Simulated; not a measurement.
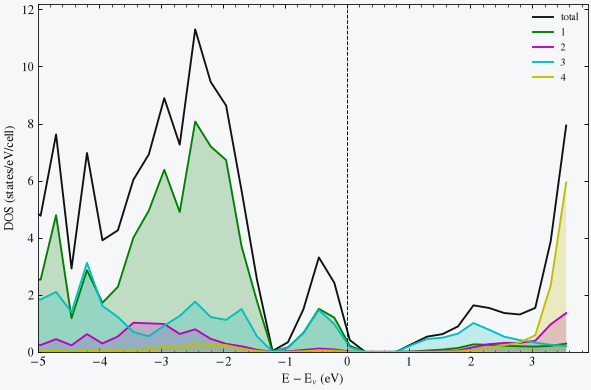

Density of states. Energies are counted from the top of the valence band. The partial curves are projected on Löwdin-orthogonalised atomic shells.

The material is La₂NiO₄, space group I4/mmm, 7 atoms in the cell; a = 6.86 Å, b = 6.86 Å, c = 6.86 Å, α = 147.42°, β = 147.42°, γ = 46.75°.

Method: DFT with r2SCAN, PAW plane waves, Ueff = 6.02 eV on Ni d, no spin polarisation, 5×5×7 k mesh, Methfessel-Paxton smearing of 0.015 eV.

The numbered curves are projections. Which is which? The candidates: La 4f, La 5d, Ni 3d, O 2p.

1 is O 2p; 2 is La 5d; 3 is Ni 3d; 4 is La 4f.

Metal or insulator, going by the density of states?

There is a gap; over the k points computed it is 0.90 eV.

This magnetic state lies 252 meV an atom above the lowest one found. The atoms aren't at rest in this cell (largest force 0.9 eV/Å), so the relaxed material can differ.

Run time: the run behind this (7 atoms in its input) took 72 s of wall time on one thread (processor not recorded). The program was a development build.
